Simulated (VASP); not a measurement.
# Geometry relaxation of SnO (part 1 of 2)

- system: SnO (4 atoms in the cell)
- method: Kohn-Sham DFT of a periodic cell, PBE, VASP PAW PBE potentials, recommended, no spin polarisation (VASP 6.6.1)

The structure derives from an entry of the Crystallography Open Database.

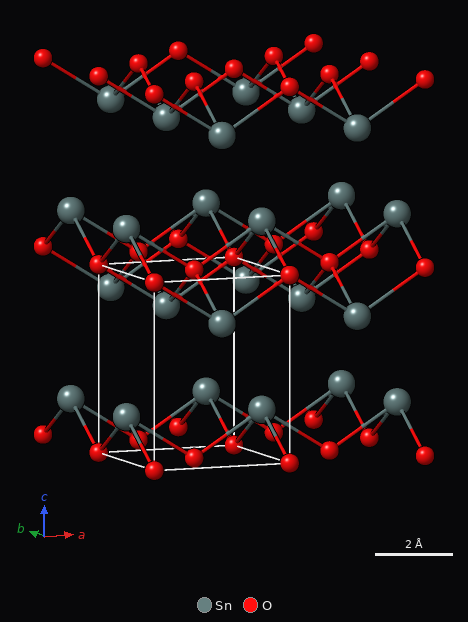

Figure 1. The input geometry (ball-and-stick view of the cell of the calculation, repeated 2 × 2 × 2, seen slightly off an axis).

INCAR
```
PREC = Accurate
ENCUT = 520
EDIFF = 1E-6
ISMEAR = 0
SIGMA = 0.02
LREAL = False
LASPH = True
NELM = 80
ALGO = Normal
ISIF = 2
LWAVE = False
LCHARG = False
GGA = PE
IBRION = 2
NSW = 40
EDIFFG = -0.01
```

KPOINTS
```
Automatic mesh
0
Gamma
  8 8 6
```

POSCAR
```
SnO
1.0
    3.8020000000      0.0000000000      0.0000000000
    0.0000000000      3.8020000000      0.0000000000
    0.0000000000      0.0000000000      4.9327200000
Sn O
2 2
Direct
    0.0000000000      0.5000000000      0.2385000000
    0.5000000000      0.0000000000      0.7615000000
    0.0000000000      0.0000000000      0.0000000000
    0.5000000000      0.5000000000      0.0000000000
```

Run on 1 thread of Intel Xeon @ 2.50GHz (Skylake/Cascade Lake), 64 GiB of memory available, shared host.

Launched with:
```bash
cat potpaw_PBE.64/Sn_d/POTCAR potpaw_PBE.64/O/POTCAR > POTCAR
mpirun -np 1 vasp_std > vasp.out
```

OSZICAR
```
N       E                     dE             d eps       ncg     rms          rms(c)
DAV:   1     0.403100642914E+03    0.40310E+03   -0.20908E+04  2920   0.254E+03
DAV:   2     0.288795626513E+02   -0.37422E+03   -0.36796E+03  3200   0.581E+02
DAV:   3    -0.243065996265E+02   -0.53186E+02   -0.52393E+02  3296   0.192E+02
DAV:   4    -0.263855043787E+02   -0.20789E+01   -0.20770E+01  3368   0.426E+01
DAV:   5    -0.264446001137E+02   -0.59096E-01   -0.59085E-01  3696   0.715E+00    0.117E+01
DAV:   6    -0.227144989199E+02    0.37301E+01   -0.25331E+01  4880   0.527E+01    0.474E+00
DAV:   7    -0.227097129258E+02    0.47860E-02   -0.23168E+00  3352   0.989E+00    0.257E+00
DAV:   8    -0.227139121379E+02   -0.41992E-02   -0.58805E-01  4272   0.564E+00    0.106E+00
DAV:   9    -0.226907261010E+02    0.23186E-01   -0.18407E-01  4488   0.411E+00    0.259E-01
DAV:  10    -0.226933403192E+02   -0.26142E-02   -0.23827E-02  3976   0.135E+00    0.243E-01
DAV:  11    -0.226919734474E+02    0.13669E-02   -0.90647E-03  4520   0.889E-01    0.300E-02
DAV:  12    -0.226920879686E+02   -0.11452E-03   -0.99553E-04  3024   0.195E-01    0.572E-02
DAV:  13    -0.226920671103E+02    0.20858E-04   -0.53581E-05  4568   0.803E-02    0.331E-02
DAV:  14    -0.226920541775E+02    0.12933E-04   -0.62348E-05  3304   0.676E-02    0.427E-03
DAV:  15    -0.226920544290E+02   -0.25150E-06   -0.80289E-06  3864   0.174E-02
   1 F= -.22692054E+02 E0= -.22692018E+02  d E =-.226921E+02
       N       E                     dE             d eps       ncg     rms          rms(c)
DAV:   1    -0.226920710874E+02   -0.16910E-04   -0.79833E-02  3424   0.172E+00    0.528E-02
DAV:   2    -0.226922583162E+02   -0.18723E-03   -0.20303E-03  4424   0.369E-01    0.180E-02
DAV:   3    -0.226922547171E+02    0.35991E-05   -0.24162E-05  3480   0.554E-02    0.122E-02
DAV:   4    -0.226922531663E+02    0.15508E-05   -0.52732E-06  3552   0.339E-02    0.370E-03
DAV:   5    -0.226922534557E+02   -0.28943E-06   -0.10655E-06  1832   0.897E-03
   2 F= -.22692253E+02 E0= -.22692211E+02  d E =-.199027E-03
```

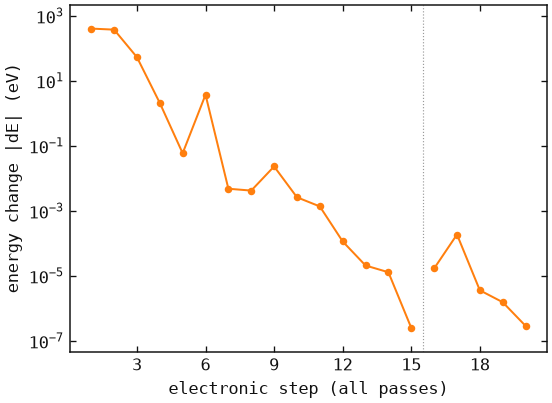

Figure 2. Convergence of the self-consistent field: energy change |dE| against the electronic step. Each stretch between dotted lines is the SCF of one geometry step of a relaxation. The 2 ionic steps take 5 to 15 electronic steps each. The density is held fixed in the first few steps, and dE rises again when its update begins.

Parts of OUTCAR
```
PREC = Accurate
   ENCUT = 520
   EDIFF = 1E-6
   ISMEAR = 0
   LREAL = False
   LASPH = True
   NELM = 80
   ISIF = 2
   GGA = PE
   IBRION = 2
   NSW = 40
   EDIFFG = -0.01

 ion  position               nearest neighbor table
   1  0.000  0.500  0.239-   3 2.24   4 2.24   3 2.24   4 2.24   2 3.57   2 3.57   2 3.57   2 3.57
                             2 3.73   2 3.73   2 3.73   2 3.73
   2  0.500  0.000  0.761-   3 2.24   4 2.24   4 2.24   3 2.24   1 3.57   1 3.57   1 3.57   1 3.57
                             1 3.73   1 3.73   1 3.73   1 3.73
   3  0.000  0.000  0.000-   1 2.24   2 2.24   1 2.24   2 2.24
   4  0.500  0.500  0.000-   1 2.24   2 2.24   2 2.24   1 2.24

  LATTYP: Found a simple tetragonal cell.
 ALAT       =     3.8020000000
 C/A-ratio  =     1.2974013677

  Lattice vectors:

 A1 = (   3.8020000000,   0.0000000000,   0.0000000000)
 A2 = (   0.0000000000,   3.8020000000,   0.0000000000)
 A3 = (   0.0000000000,   0.0000000000,   4.9327200000)

Analysis of symmetry for initial positions (statically):
=====================================================================
 Subroutine PRICEL returns:
 Original cell was already a primitive cell.

 Routine SETGRP: Setting up the symmetry group for a
 simple tetragonal supercell.

 Subroutine GETGRP returns: Found 16 space group operations
 (whereof  8 operations were pure point group operations)
 out of a pool of 16 trial point group operations.

The static configuration has the point symmetry D_2d.
 The point group associated with its full space group is D_4h.

Analysis of symmetry for dynamics (positions and initial velocities):
=====================================================================
 Subroutine PRICEL returns:
 Original cell was already a primitive cell.

 Routine SETGRP: Setting up the symmetry group for a
 simple tetragonal supercell.

 Subroutine GETGRP returns: Found 16 space group operations
 (whereof  8 operations were pure point group operations)
 out of a pool of 16 trial point group operations.

The dynamic configuration has the point symmetry D_2d.
 The point group associated with its full space group is D_4h.

 Subroutine INISYM returns: Found 16 space group operations
 (whereof  8 operations are pure point group operations),
 and found     1 'primitive' translations

----------------------------------------------------------------------------------------

                                     Primitive cell

  volume of cell :      71.3035

  direct lattice vectors                    reciprocal lattice vectors
     3.802000000  0.000000000  0.000000000     0.263019463  0.000000000  0.000000000
     0.000000000  3.802000000  0.000000000     0.000000000  0.263019463  0.000000000
     0.000000000  0.000000000  4.932720000     0.000000000  0.000000000  0.202727907

  length of vectors
     3.802000000  3.802000000  4.932720000     0.263019463  0.263019463  0.202727907

  position of ions in fractional coordinates (direct lattice)
     0.000000000  0.500000000  0.238500000
     0.500000000  0.000000000  0.761500000
     0.000000000  0.000000000  0.000000000
     0.500000000  0.500000000  0.000000000

  ion indices of the primitive-cell ions
   primitive index   ion index
                 1           1
                 2           2
                 3           3
                 4           4

----------------------------------------------------------------------------------------

 KPOINTS: Automatic mesh

Automatic generation of k-mesh.
 Grid dimensions read from file:
 generate k-points for:    8    8    6

 Generating k-lattice:

  Cartesian coordinates                     Fractional coordinates (reciprocal lattice)
     0.032877433  0.000000000  0.000000000     0.125000000  0.000000000  0.000000000
     0.000000000  0.032877433  0.000000000     0.000000000  0.125000000  0.000000000
     0.000000000  0.000000000  0.033787984     0.000000000  0.000000000  0.166666667

  Length of vectors
     0.032877433  0.032877433  0.033787984

  Shift w.r.t. Gamma in fractional coordinates (k-lattice)
     0.000000000  0.000000000  0.000000000

 Subroutine IBZKPT returns following result:
 ===========================================

 Found     60 irreducible k-points:

 Following reciprocal coordinates:
            Coordinates               Weight
  0.000000  0.000000  0.000000      1.000000
  0.125000  0.000000  0.000000      4.000000
  0.250000  0.000000  0.000000      4.000000
  0.375000  0.000000  0.000000      4.000000
  0.500000  0.000000  0.000000      2.000000
  0.125000  0.125000  0.000000      4.000000
  0.250000  0.125000  0.000000      8.000000
  0.375000  0.125000  0.000000      8.000000
  0.500000  0.125000  0.000000      4.000000
  0.250000  0.250000  0.000000      4.000000
  0.375000  0.250000  0.000000      8.000000
  0.500000  0.250000  0.000000      4.000000
  0.375000  0.375000  0.000000      4.000000
  0.500000  0.375000  0.000000      4.000000
  0.500000  0.500000  0.000000      1.000000
  0.000000  0.000000  0.166667      2.000000
  0.125000  0.000000  0.166667      8.000000
  0.250000  0.000000  0.166667      8.000000
  0.375000  0.000000  0.166667      8.000000
  0.500000  0.000000  0.166667      4.000000
  0.125000  0.125000  0.166667      8.000000
  0.250000  0.125000  0.166667     16.000000
  0.375000  0.125000  0.166667     16.000000
  0.500000  0.125000  0.166667      8.000000
 [... further k-points ...]
   k-points           NKPTS =     60   k-points in BZ     NKDIM =     60   number of bands    NBANDS=     24
   number of dos      NEDOS =    301   number of ions     NIONS =      4
   total plane-waves  NPLWV =  31360
   dimension x,y,z NGX =    28 NGY =   28 NGZ =   40
   dimension x,y,z NGXF=    56 NGYF=   56 NGZF=   80
   ions per type =               2   2
   NGX,Y,Z   is equivalent  to a cutoff of  12.24, 12.24, 13.48 a.u.
   NGXF,Y,Z  is equivalent  to a cutoff of  24.49, 24.49, 26.96 a.u.
 SYSTEM =  unknown system
   PREC   = accura    normal or accurate (medium, high low for compatibility)
   ISTART =      0    job   : 0-new  1-cont  2-samecut
   ICHARG =      2    charge: 1-file 2-atom 10-const
   ISPIN  =      1    spin polarized calculation?
   LNONCOLLINEAR =      F non collinear calculations
   LSORBIT =      F    spin-orbit coupling
   LASPH  =      T    aspherical Exc in radial PAW
   ENCUT  =  520.0 eV  38.22 Ry    6.18 a.u.   7.07  7.07  9.17*2*pi/ulx,y,z
   NELM   =     80;   NELMIN=  2; NELMDL= -5     # of ELM steps
   EDIFF  = 0.1E-05   stopping-criterion for ELM
   LREAL  =      F    real-space projection
   EDIFFG = -.1E-01   stopping-criterion for IOM
   NSW    =     40    number of steps for IOM
   IBRION =      2    ionic relax: 0-MD 1-quasi-New 2-CG
   NFREE  =      1    steps in history (QN), initial steepest desc. (CG)
   ISIF   =      2    stress and relaxation
   ISYM   =      2    0-nonsym 1-usesym 2-fastsym
   POTIM  = 0.5000    time-step for ionic-motion
   TEBEG  =    0.0;   TEEND  =   0.0 temperature during run
   PSTRESS=    0.0 pullay stress
   NELECT =      40.0000    total number of electrons
   NUPDOWN=      -1.0000    fix difference up-down
   EMIN   =  10.00;   EMAX   =-10.00  energy-range for DOS
   EFERMI =   0.00;   METHOD = LEGACY
   ISMEAR =     0;   SIGMA  =   0.02  broadening in eV -4-tet -1-fermi 0-gaus
   EFERMI_NEDOS =   21; number of points for ismear=-14 and -15
   IALGO  =     38    algorithm
   IMIX   =      4    mixing-type and parameters
     AMIX     =   0.40;   BMIX     =  1.00
     AMIX_MAG =   1.60;   BMIX_MAG =  1.00
  volume/ion in A,a.u.               =      17.83       120.29
  Fermi-wavevector in a.u.,A,eV,Ry     =   1.350179  2.551468 24.803184  1.822983
  Thomas-Fermi vector in A             =   2.477705
   LORBIT       =      0    0 simple, 1 ext, 2 COOP (PROOUT), +10 PAW based schemes
   GGA     = PE    functional components
   LHFCALC =     F    Hartree Fock is set to
   AEXX    =    0.0000 exact exchange contribution
   IVDW    =     0    specifies the selected vdW correction
   LEPSILON=     F    determine dielectric tensor
   LRPA    =     F    only Hartree local field effects (RPA)
 conjugate gradient relaxation of ions
 non-spin polarized calculation
 Gauss-broadening in eV      SIGMA  =   0.02
  energy-cutoff  :      520.00
  volume of cell :       71.30
 maximum number of plane-waves:      1952
   NGX = 15   NGY = 15   NGZ = 19

--------------------------------------- Ionic step        1  -------------------------------------------

 number of electron      39.9999974 magnetization

 Free energy of the ion-electron system (eV)
  ---------------------------------------------------
  ext. energy  EPLUGINS =         0.00000000
  ---------------------------------------------------
  free energy    TOTEN  =       -22.69205443 eV

  energy without entropy =      -22.69198249  energy(sigma->0) =      -22.69201846

------------------------ aborting loop because EDIFF is reached ----------------------------------------
```

Timing: the PBE relaxation behind this (4 atoms in its input) took 99 s of wall time on one MPI rank of Intel Xeon Platinum 8259CL (Skylake/Cascade Lake). The machine was shared with other jobs.
